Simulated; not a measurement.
**Single-point calculation, with input and output: BaTiO3**

- system: BaTiO3 (5 atoms in the cell)
- method: DFT r2SCAN+U, scalar-relativistic, plane waves, PAW, Ueff = 4 eV on Ti d, spin-polarised

The structure derives from a Materials Project entry.

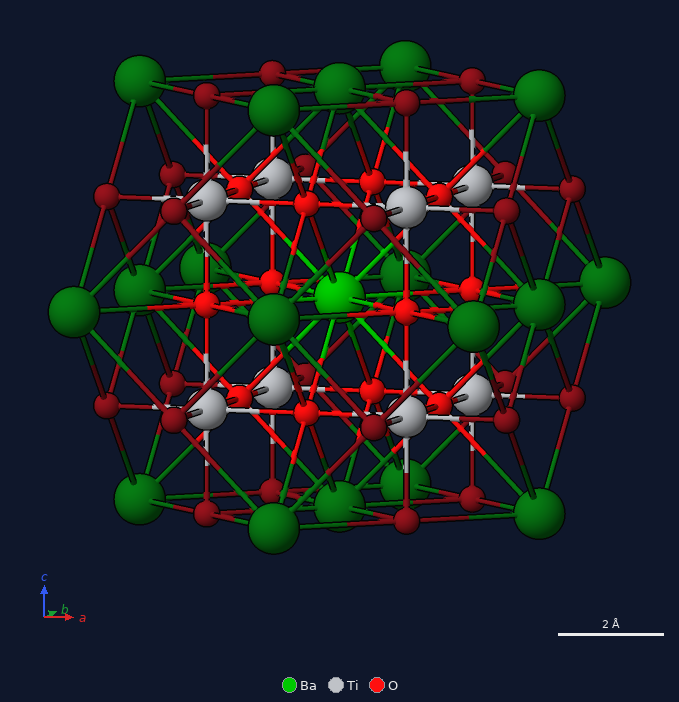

Figure 1. The input geometry (ball-and-stick view of the cell of the calculation, seen slightly off an axis; neighbours outside the cell are drawn fainter).

### Key numbers

| quantity | value |
| --- | --- |
| outcome | converged |
| space group (tolerance 0.01 Å) | Pm-3m (221) |
| electrons treated | 40 |
| free energy | −10180.4208 eV |
| Fermi energy | 11.432 eV |
| gap on the k-point mesh | 2.63 eV |
| net moment of the cell | 0.00 μB |
| integrated absolute moment | 0.00 μB |
| pressure | −0.47 GPa |
| largest force (length of the vector) | under 0.001 eV/Å |
| hardware | 1 thread of Arm Neoverse V1, 24 GiB of memory available, shared host |
| wall time | 17 s |
| peak memory | 0.49 GiB |

### Notes

The electronic state found may not be the lowest one. Warnings of the run: some starting moments were not kept; the state was not tested for a lower one.

### Input file
```yaml
crystal:
  lattice:
    - [4.0076816357, 0.0, 0.0]
    - [0.0, 4.0076816357, 0.0]
    - [0.0, 0.0, 4.0076816357]
  atoms:
    - { symbol: Ba, position: [0.5, 0.5, 0.5] }
    - { symbol: Ti, position: [0.0, 0.0, 0.0], spin: 1.0 }
    - { symbol: O, position: [0.5, 0.0, 0.0] }
    - { symbol: O, position: [0.0, 0.5, 0.0] }
    - { symbol: O, position: [0.0, 0.0, 0.5] }
basis:
  ecutwfc: 500
kpoints:
  mp_grid: { grid: [4, 4, 4] }
hamiltonian:
  xc: r2scan
  hubbard: { sites: [{ species: Ti, l: d, u_eff: 4.0 }] }
scf:
  occupations: { method: gaussian, width: 0.1 }
  lower_state_search: "off"
output:
  forces: true
  stress: true
  eigenvalues: true
  populations: true
magnetization:
  spin_polarized: true
```

Launched with:
```bash
dft run input.yaml --threads 1 --pin off --max-ram 2560MiB --backend cpu --events-out ev --progress --plain --runs-dir out
```

### Log
```
Ba: projections on atomic orbitals take those of the free atom [Kr 4d10] 5s2 5p6 6s2, of charge +0.00 (hamiltonian.pseudopotentials.projection_atoms); the dataset's partial waves leave at most 9.7e-6 of an orbital's norm unspanned inside its sphere
Ti: projections on atomic orbitals take those of the free atom [Ne] 3s2 3p6 3d2 4s2, of charge +0.00 (hamiltonian.pseudopotentials.projection_atoms); the dataset's partial waves leave at most 4.1e-7 of an orbital's norm unspanned inside its sphere
O: projections on atomic orbitals take those of the free atom [He] 2s2 2p4, of charge +0.00 (hamiltonian.pseudopotentials.projection_atoms); the dataset's partial waves leave at most 1.9e-8 of an orbital's norm unspanned inside its sphere
Engine: dft, aarch64-unknown-linux-gnu
Pseudopotentials: kind: paw
Pseudopotential: Ba, paw, valence charge 10, recommended cutoff 500 eV (meta_gga), Ba.paw
Pseudopotential: Ti, paw, valence charge 12, recommended cutoff 500 eV (meta_gga), Ti.paw
Pseudopotential: O, paw, valence charge 6, recommended cutoff 500 eV (meta_gga), O.paw
Functional definition: r2SCAN
  parameter k0 = 0.174
  parameter k1 = 0.065
  parameter a1 = 4.9479
  exchange = r2scan_x(k0 = k0, k1 = k1, a1 = a1)
  correlation = r2scan_c
Crystal: 5 atoms, lattice volume = 64.369 Å³
Basis set: ecut = 500 eV, 1647 PW (Γ), exchange–correlation on 120×120×120 points (64 copies of the dense FFT grid, shifted against one another)
Bands: 26, of which v1, the nominal top of the filled ones, is band 20 counted from 1 (19 counted from 0)
Symmetry: 48 space group operations
Space group: Pm-3m (ITA 221), of the structure as read, at distance tolerance 4.0e-5 Å
Magnetic group: BNS 221.92 (UNI 1594), of the structure as read, at distance tolerance 4.0e-5 Å
k-points: 10 of 64
Non-local potential: Ba, projectors of the file, l = 0: 3, l = 1: 2, l = 2: 2, l = 3: 2
Non-local potential: Ti, projectors of the file, l = 0: 3, l = 1: 2, l = 2: 3, l = 3: 1
Non-local potential: O, projectors of the file, l = 0: 2, l = 1: 2, l = 2: 1
PAW form: soft (Blöchl's): semilocal exchange-correlation on the pseudo side does not see the compensation charge
PAW frozen core: Ba, regenerated for the run's functional (the file was generated under x = pbe(κ = 0.804, μ = 0.2195149727645171), c = pbe(β = 0.06672455060314922))
PAW frozen core: Ti, regenerated for the run's functional (the file was generated under x = pbe(κ = 0.804, μ = 0.2195149727645171), c = pbe(β = 0.06672455060314922))
PAW frozen core: O, regenerated for the run's functional (the file was generated under x = pbe(κ = 0.804, μ = 0.2195149727645171), c = pbe(β = 0.06672455060314922))
PAW one-centre angular grid: Ba, 302 points (default); XC on 160 Gauss nodes
PAW one-centre angular grid: Ti, 590 points (default); XC on 160 Gauss nodes
PAW one-centre angular grid: O, 302 points (default); XC on 160 Gauss nodes
Initial density: superposition of atomic densities (chi_scale 0.1, normalization cell, long waves kept (reshape's long-wave potential 0.00 eV rms))
Starting moments: Σ|m| = 1 μB on 1 of 5 sites
Initial wavefunctions: pseudopotential atomic-orbital guess
Functional: x = r2scan, c = r2scan; τ floored in thin density (d = 2e-4 eV/Å³)
SCF iter   1: F=-10178.165484 eV  HF=-10180.501673 eV  |F-HF|=2.34e0  |Δ(HF+E_count)|=         —  Δρ=5.94e-2 (↑5.94e-2 ↓2.60e-2)  dr2=4.30e0  dr2_τ=1.13e-1  dr2_m=5.45e-1  M=0.000 μB ∫|m|=0.328 μB  β_m=0.30  ethr=3.10e-3  ⟨swp⟩=7.0  Hψ=2799  notcnv=0
preconditioner: auto → Resta (q_TF=auto, 2.520 Å⁻¹)  ε∞=4.6  [insulator: Δε(μ)=3.418 eV  Ē_g=13.432 eV  σ=0.100 eV  W_gap=1.00  n_scr=18 (ndim 8)  ℏωp=25.4 eV  f_vac=0.000  D(μ)=0.00/eV (n_scr^D=0)  ε∞_Penn≈4.6]
spin=Collinear: Resta preconditioning applied to the charge; magnetization (m = ρ↑ − ρ↓) channel mixes plain (no charge-response kernel on spin).
SCF iter   2: F=-10179.659576 eV  HF=-10180.369748 eV  |F-HF|=7.10e-1  |Δ(HF+E_count)|=   1.32e-1  Δρ=3.76e-2 (↑3.76e-2 ↓2.04e-2)  dr2=1.57e0  dr2_τ=1.60e-2  dr2_m=2.61e-1  M=0.000 μB ∫|m|=0.347 μB  β_m=0.30  ethr=3.10e-3  ⟨swp⟩=3.3  Hψ=1260  notcnv=0  defer=34  κ⁻¹=1.0e0(r=1)
SCF iter   3: F=-10180.275491 eV  HF=-10180.294255 eV  |F-HF|=1.88e-2  |Δ(HF+E_count)|=   7.55e-2  Δρ=2.12e-2 (↑1.62e-2 ↓2.12e-2)  dr2=2.65e-1  dr2_τ=1.46e-2  dr2_m=1.16e-1  M=0.000 μB ∫|m|=0.383 μB  β_m=0.30  ethr=3.10e-3  ⟨swp⟩=3.3  Hψ=1245  notcnv=0  defer=35  κ⁻¹=8.2e-3(r=2)
SCF iter   4: F=-10180.053406 eV  HF=-10180.434822 eV  |F-HF|=3.81e-1  |Δ(HF+E_count)|=   1.41e-1  Δρ=2.20e-2 (↑2.20e-2 ↓1.11e-2)  dr2=5.35e-1  dr2_τ=9.71e-3  dr2_m=8.31e-2  M=0.000 μB ∫|m|=0.265 μB  β_m=0.30  ethr=6.62e-4  ⟨swp⟩=3.0  Hψ=1232  notcnv=0  defer=34  κ⁻¹=8.7e-4(r=3)
SCF iter   5: F=-10180.312549 eV  HF=-10180.390325 eV  |F-HF|=7.78e-2  |Δ(HF+E_count)|=   4.45e-2  Δρ=1.45e-2 (↑4.85e-3 ↓1.45e-2)  dr2=1.44e-1  dr2_τ=8.21e-3  dr2_m=3.67e-2  M=0.000 μB ∫|m|=0.280 μB  β_m=0.30  ethr=6.62e-4  ⟨swp⟩=3.0  Hψ=1140  notcnv=0  defer=34  κ⁻¹=6.0e-4(r=4)
SCF iter   6: F=-10180.407668 eV  HF=-10180.388166 eV  |F-HF|=1.95e-2  |Δ(HF+E_count)|=   2.16e-3  Δρ=7.59e-3 (↑7.59e-3 ↓5.81e-3)  dr2=2.95e-3  dr2_τ=1.59e-3  dr2_m=2.61e-2  M=0.000 μB ∫|m|=0.219 μB  β_m=0.30  ethr=3.60e-4  ⟨swp⟩=2.1  Hψ=1208  notcnv=0  defer=32  κ⁻¹=7.4e-6(r=5)
SCF iter   7: F=-10180.408872 eV  HF=-10180.400874 eV  |F-HF|=8.00e-3  |Δ(HF+E_count)|=   1.27e-2  Δρ=6.46e-3 (↑3.91e-3 ↓6.46e-3)  dr2=7.14e-3  dr2_τ=4.15e-4  dr2_m=1.55e-2  M=0.000 μB ∫|m|=0.192 μB  β_m=0.30  ethr=7.38e-6  ⟨swp⟩=2.0  Hψ=1055  notcnv=0  defer=32
Mixer restart at iter 7: flushing history
spin-set hold released at iteration 7 (site moments contracting): the magnetisation degrees of freedom join the quasi-Newton model from the next iteration; the mixer history was flushed
SCF iter   8: F=-10180.415263 eV  HF=-10180.407069 eV  |F-HF|=8.19e-3  |Δ(HF+E_count)|=   6.19e-3  Δρ=4.52e-3 (↑3.80e-3 ↓4.52e-3)  dr2=6.74e-4  dr2_τ=2.17e-4  dr2_m=1.01e-2  M=0.000 μB ∫|m|=0.163 μB  β_m=0.30  ethr=7.38e-6  ⟨swp⟩=1.9  Hψ=974  notcnv=0  defer=32  κ⁻¹=1.0e0(r=1)
SCF iter   9: F=-10180.418217 eV  HF=-10180.414850 eV  |F-HF|=3.37e-3  |Δ(HF+E_count)|=   7.78e-3  Δρ=2.75e-3 (↑2.75e-3 ↓2.61e-3)  dr2=8.22e-5  dr2_τ=8.04e-5  dr2_m=4.20e-3  M=0.000 μB ∫|m|=0.118 μB  β_m=0.30  ethr=1.69e-6  ⟨swp⟩=2.0  Hψ=826  notcnv=0  defer=32  κ⁻¹=1.3e-1(r=2)
SCF iter  10: F=-10180.420321 eV  HF=-10180.419869 eV  |F-HF|=4.52e-4  |Δ(HF+E_count)|=   5.02e-3  Δρ=1.10e-3 (↑1.08e-3 ↓1.10e-3)  dr2=3.10e-5  dr2_τ=1.36e-5  dr2_m=6.90e-4  M=0.000 μB ∫|m|=0.054 μB  β_m=0.30  ethr=2.05e-7  ⟨swp⟩=3.0  Hψ=973  notcnv=0  defer=32  κ⁻¹=1.6e-2(r=3)
SCF iter  11: F=-10180.420599 eV  HF=-10180.420390 eV  |F-HF|=2.09e-4  |Δ(HF+E_count)|=   5.21e-4  Δρ=7.92e-4 (↑7.09e-4 ↓7.92e-4)  dr2=1.11e-5  dr2_τ=7.70e-6  dr2_m=3.29e-4  M=0.000 μB ∫|m|=0.034 μB  β_m=0.30  ethr=7.76e-8  ⟨swp⟩=2.4  Hψ=880  notcnv=0  defer=32  κ⁻¹=4.0e-3(r=4)
SCF iter  12: F=-10180.420765 eV  HF=-10180.420758 eV  |F-HF|=6.52e-6  |Δ(HF+E_count)|=   3.69e-4  Δρ=1.76e-4 (↑1.76e-4 ↓8.70e-5)  dr2=5.90e-6  dr2_τ=4.60e-7  dr2_m=8.15e-6  M=0.000 μB ∫|m|=0.005 μB  β_m=0.30  ethr=2.77e-8  ⟨swp⟩=3.0  Hψ=1155  notcnv=0  defer=32  κ⁻¹=5.9e-5(r=5)
SCF iter  13: F=-10180.420771 eV  HF=-10180.420770 eV  |F-HF|=1.42e-6  |Δ(HF+E_count)|=   1.18e-5  Δρ=4.03e-5 (↑3.21e-5 ↓4.03e-5)  dr2=3.86e-7  dr2_τ=2.52e-8  dr2_m=4.74e-7  M=0.000 μB ∫|m|=0.001 μB  β_m=0.30  ethr=1.47e-8  ⟨swp⟩=2.2  Hψ=898  notcnv=0  defer=32  κ⁻¹=3.8e-6(r=6)
SCF iter  14: F=-10180.420772 eV  HF=-10180.420771 eV  |F-HF|=3.20e-7  |Δ(HF+E_count)|=   1.34e-6  Δρ=2.18e-5 (↑1.64e-5 ↓2.18e-5)  dr2=1.20e-7  dr2_τ=7.15e-9  dr2_m=1.25e-7  M=0.000 μB ∫|m|=0.000 μB  β_m=0.30  ethr=2.50e-10  ⟨swp⟩=10.8  Hψ=2704  notcnv=0  κ⁻¹=2.7e-6(r=7)
iter 15 did not close the SCF: its close was put off for a magnetic moment that had not settled (scf_convergence_deferred on its scf_iter line)
SCF iter  15: F=-10180.420772 eV  HF=-10180.420772 eV  |F-HF|=1.33e-8  |Δ(HF+E_count)|=   4.08e-7  Δρ=4.83e-6 (↑4.83e-6 ↓2.62e-6)  dr2=9.32e-9  dr2_τ=4.31e-10  dr2_m=5.11e-9  M=0.000 μB ∫|m|=0.000 μB  β_m=0.30  ethr=2.50e-10  ⟨swp⟩=4.5  Hψ=1831  notcnv=0  κ⁻¹=2.3e-7(r=8)
iter 16 did not close the SCF: its close was put off for a magnetic moment that had not settled (scf_convergence_deferred on its scf_iter line)
SCF iter  16: F=-10180.420772 eV  HF=-10180.420772 eV  |F-HF|=3.20e-9  |Δ(HF+E_count)|=   1.42e-8  Δρ=2.20e-6 (↑2.20e-6 ↓1.20e-6)  dr2=2.73e-9  dr2_τ=1.03e-10  dr2_m=1.33e-9  M=0.000 μB ∫|m|=0.000 μB  β_m=0.30  ethr=2.33e-11  ⟨swp⟩=1.3  Hψ=1534  notcnv=0  κ⁻¹=3.3e-7(r=8)
iter 17 did not close the SCF: its close was put off for a magnetic moment that had not settled (scf_convergence_deferred on its scf_iter line)
SCF iter  17: F=-10180.420772 eV  HF=-10180.420772 eV  |F-HF|=1.27e-11  |Δ(HF+E_count)|=   5.42e-9  Δρ=4.67e-7 (↑4.67e-7 ↓3.88e-7)  dr2=1.38e-10  dr2_τ=5.97e-12  dr2_m=4.86e-11  M=0.000 μB ∫|m|=0.000 μB  β_m=0.30  ethr=6.83e-12  ⟨swp⟩=1.5  Hψ=1582  notcnv=0  κ⁻¹=4.1e-8(r=8)
SCF iter  18: F=-10180.420772 eV  HF=-10180.420772 eV  |F-HF|=7.28e-12  |Δ(HF+E_count)|=  4.91e-11  Δρ=3.33e-7 (↑3.33e-7 ↓2.84e-7)  dr2=7.08e-11  dr2_τ=3.10e-12  dr2_m=2.05e-11  M=0.000 μB ∫|m|=0.000 μB  ethr=1.00e-12  ⟨swp⟩=1.0  Hψ=1096  notcnv=0
WARN: the starting moments were not kept: the SCF closed with an absolute magnetisation of 4.7e-6 μB, where they sum to 1 μB in size (1 site). That is at most 0.1 of that sum. Measured as dr2_m measures the in/out step, that magnetisation stands 4.6e-12 eV from none, at or under the dr2_threshold of 1.0e-7 eV: it is no larger than a step whose dr2_m would equal this threshold. The system may hold no moment; this SCF shows only that its start led to no more than that. To try another start: raise the starting moments (crystal.atoms[].spin, magnetization.per_species, magnetization.initial_magnetization, or on a non-collinear deck that types none of these the spinor_matrix: blocks that start its atoms; where the total moment is fixed, keep their sum and leave initial_magnetization as it is; typed ones take the place of any that the run laid by itself, positive ones on a crystal's lanthanoids without a Hubbard term where scf.initial_density.shell_occupations: [] is typed) or, if the notice of its spin-set hold's release reads "site moments contracting" or "site moments show no strong build", lengthen the hold (scf.mixing.spin_hold: { on: { confirm: 4 } }). Each may lead to a state that holds a moment. A second SCF, from the converged charge density, with the starting moments and any scf.initial_density.shell_occupations laid on it anew, would have followed, and was not run: the deck does not ask for one (magnetization.retry_lost_moments is false, the default). To let it run, set magnetization.retry_lost_moments: true and run the deck again, where that key's refused combinations let it; where memory then withholds it, that run's warning says so.
SCF 1 converged in 18 iterations: F = -10180.420772 eV  dr2 = 7.08e-11
  greatest PAW one-centre occupation: 1.000 electrons in one spin orbital (limit 2), on the Ti atom at site 1 (counted from 0), in its partial waves of l = 0
```

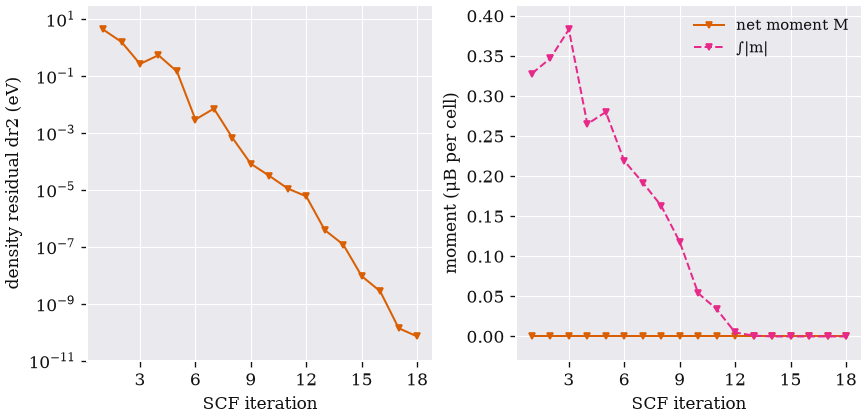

Figure 2. Convergence of the self-consistent field: density residual dr2 and magnetic moment against the SCF iteration. The residual falls unevenly and jumps up by a factor of two or more 2 times on the way down. The net moment stays at 0.0 μB per cell, and ∫|m| falls to zero.

```
this state was not tested for a lower state beside it, because the mixer in use, unlike msr1, does not test its closes by its own steps (another_mixer; see scf.mixing.algorithm and scf.lower_state_search)
SCF converged after 18 iterations
Magnetization: 0.0000 μB (20.0000 up, 20.0000 down)
Absolute magnetization: 0.0000 μB (∫|ρ↑−ρ↓|, with the PAW one-centre terms)
Spin contamination: 0.0000 ħ² per cell (⟨S²⟩ above its minimum at these occupations)
Per-site moments (μB) at R_I (Å): [(1.318300958871486e-7, 1.1689667803441093), (-7.260879011454791e-7, 0.826584337363125), (-1.1693476578947673e-7, 0.826584337363125), (-1.1693476588960497e-7, 0.826584337363125), (-1.1693476577825717e-7, 0.826584337363125)]
Free energy (F): -10180.420772 eV
Harris-Foulkes:  -10180.420772 eV  (|F-HF|=7.28e-12)
Internal energy: -10180.420772 eV  (E = F + TS)
E sigma→0 (E₀):  -10180.420772 eV
Fermi energy:    11.432209 eV
--- Per-component energies (eV) ---
  E_band       = -178.951305
  E_kinetic    = 972.857648
  E_local      = -2089.438048  (includes V_loc(G=0)·N_el)
  E_nonlocal   = 197.690425
  E_hartree    = 812.316887
  E_xc         = -475.652665
  E_vxc        = -604.565151  (∫ρ·V_xc dr)
  E_hubbard    = 3.237867  (on-site DFT+U / exact-exchange correction)
  E_vhub       = 2.292763  (the Hubbard potential's part of the band-sum identity)
  E_paw        = -6783.933516  (= ΣΔE_a)
  E_vpaw       = -319.125513  (= ΣTr[D̂ρ^β])
  E_aug_tail   = 0.003085  (compensation charges beyond the density's cutoff)
  E_vtau       = 36.699640  (kinetic-family band-sum trace: ∫τ·v_τ [+ j·A + Jᵃ·Aᵃ] dr)
  E_ewald      = -2817.223591
  E_core_change = -0.278864  (= ΣΔE_core)
  E_smearing   = -0.000000  (= −TS)
  E_closure    = -0.000000  (closes the sum)
  Σ components = -10180.420772   (vs F -10180.420772, Δ=0.00e0)
--- Forces (eV/Å), atoms counted from 1 ---
  atom   1  Ba     0.00000000    -0.00000000    -0.00000000
  atom   2  Ti    -0.00000000    -0.00000000    -0.00000000
  atom   3  O      0.00000000    -0.00000000    -0.00000000
  atom   4  O      0.00000000     0.00000000    -0.00000000
  atom   5  O      0.00000000     0.00000000    -0.00000000
  max |Σ_I F_I| component: 3.35e-29 eV/Å
--- Stress (GPa, compression-positive) ---
       -0.470178      -0.000000       0.000000
        0.000000      -0.470178      -0.000000
        0.000000      -0.000000      -0.470178
  P = ⅓ Tr σ = -0.4702 GPa (-4.702 kbar)
--- Band table (eV; the first three rows and the last of 20) ---
  k-point 0 ↑: bands = ["-49.9248", "-25.0049", "-25.0049", "-25.0049", "-15.2476", "-7.7605", "-7.0154", "-7.0154", "-0.0320", "-0.0320", "-0.0320", "7.6516", "7.6516", "7.6516", "8.9630", "8.9630", "8.9630", "9.9545", "9.9545", "9.9545", "12.7494", "12.7494", "12.7494", "14.0624", "14.0624", "15.7926"]
  k-point 1 ↑: bands = ["-49.9242", "-25.0283", "-25.0040", "-25.0040", "-15.1834", "-7.8154", "-7.0025", "-6.9587", "0.0626", "0.0626", "0.1673", "6.7776", "7.4917", "7.4917", "8.5677", "8.5997", "8.5997", "8.8937", "9.6289", "9.6289", "12.8008", "13.5250", "13.5250", "14.0807", "15.3177", "16.7505"]
  k-point 2 ↑: bands = ["-49.9232", "-25.0518", "-25.0031", "-25.0031", "-15.1171", "-7.9462", "-6.9896", "-6.8097", "0.1626", "0.1626", "0.3640", "5.9644", "7.2346", "7.2346", "8.1954", "8.2293", "8.4349", "8.4349", "9.3431", "9.3431", "12.8539", "14.0935", "14.1999", "14.1999", "16.1741", "17.8203"]
  k-point 9 ↓: bands = ["-49.9224", "-25.0470", "-25.0470", "-25.0470", "-14.9657", "-6.8822", "-6.8822", "-6.8822", "-0.6938", "-0.6938", "-0.6938", "5.3893", "6.1673", "6.1673", "7.8854", "7.8854", "7.8854", "10.1150", "10.1150", "10.1150", "14.7741", "14.7741", "14.7741", "17.5079", "17.5079", "17.5079"]
Occupation matrices written to [file]
--- Löwdin populations: 5 sites ---
  site symbol       q [e]    m [muB]
     0     Ba      8.2200     0.0000
     1     Ti     10.5121    -0.0000
     2      O      6.9687     0.0000
     3      O      6.9687     0.0000
     4      O      6.9687     0.0000
  spilling = 0.009045 (of n_electrons = 40.000000)
```
